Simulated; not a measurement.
LiTaBe$_{2}$N$_{3}$

```
Li Ta Be N
1.0
   -11.51407    0.00000   -0.01544
     0.00000    2.89127    0.00000
     0.08133    0.00000   -4.27880
Li Ta Be N
2 2 4 6
Cartesian
  -7.5403 0.0000 -3.1139
  -1.7833 1.4456 -3.1062
  -8.9432 1.4456 -1.0743
  -3.1861 0.0000 -1.0666
  -5.8322 0.0000 -0.8125
  -0.0752 1.4456 -0.8048
  -9.8884 0.0000 -3.4525
  -4.1314 1.4456 -3.4448
  -10.7083 0.0000 -0.6626
  -4.9513 1.4456 -0.6549
  -9.1251 1.4456 -3.1041
  -3.3681 0.0000 -3.0963
  -7.4428 0.0000 -0.9640
  -1.6857 1.4456 -0.9563
```

Space group Cm; a structure from a database of computed crystals, not necessarily the ambient phase; a generated structure, not necessarily the stable one.

Level of theory: DFT PBE, spin-orbit coupling, plane waves, PAW.

In a PAW calculation such maps are meaningful between the atoms, not at the nuclei.

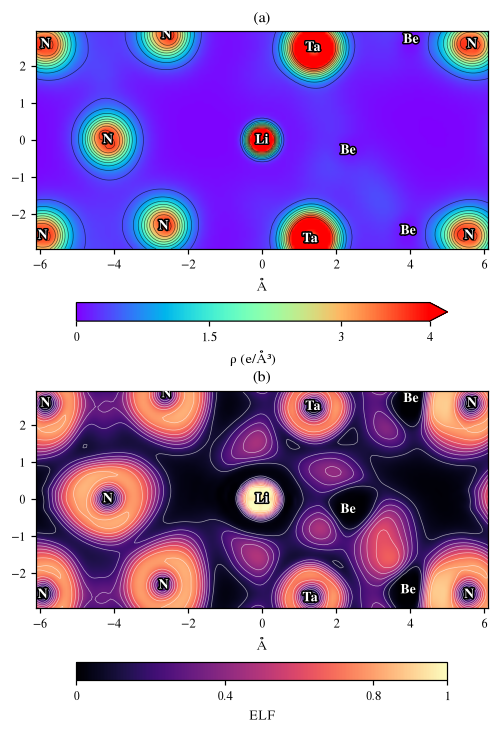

Figure 1. (a) valence charge density (pseudo); (b) electron localisation function on the (011) plane of the conventional cell.

Q: Interpret the plot.

A: Atoms in the plane: Li, Ta, Be and N. Be–N (1.62 Å): ρ at the midpoint is about 1 e/Å³; the ELF peaks at about 0.90 between the atoms. Between the atoms the lowest density in this plane is 0.01 e/Å³. The features right at Li and Ta lie inside the PAW spheres, where the map follows smoothed inner orbitals and isn't to be read closely.

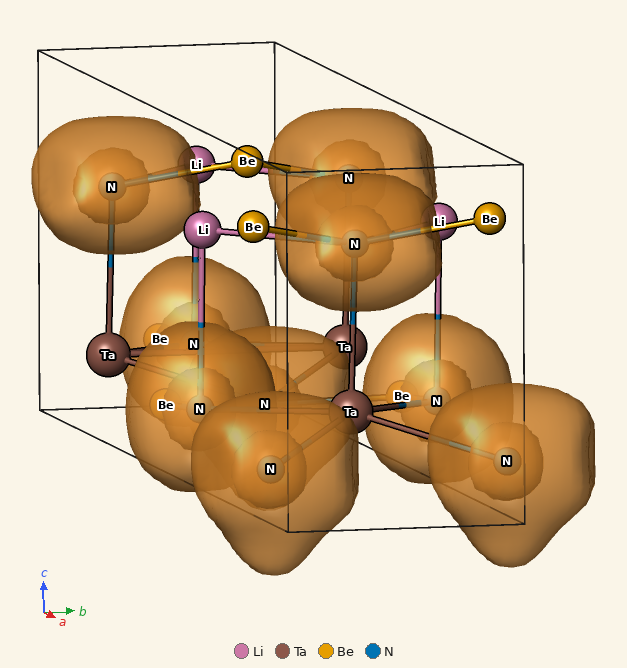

Figure 2. Isosurface of the ELF at 0.7 (orange), seen slightly off an axis. Core shells and regions of very low density are left out. Sticks mark near contacts.

Q: Describe the localisation domains.

A: The surface consists of six regions wrapped around N (the valence shell of each), counted in one cell of 14 atoms. Any copies at cell faces, edges or corners count once.


 Ta–N (2.04 Å): the ELF peaks at about 0.85 in the valence shell of N, 0.6 Å from its nucleus, and is about 0.25 at the midpoint: no shared electron pair shows on this line.

Q: Metal or insulator at this level of theory?

A: It is metallic or semimetallic at this level of theory: no gap opens; semilocal functionals without U, or without the true magnetic order, often close the gap of such compounds.

The PBE single point with spin-orbit coupling behind this (7 atoms in its input) took 10 min of wall time on one thread of Arm Neoverse V1, with a peak memory of 1.8 GiB. Launch command: `dft run input.yaml --threads 1 --pin off --max-ram 2560MiB --backend cpu --events-out ev --progress --plain --runs-dir out`. The host was shared with other jobs. The program was a development build.
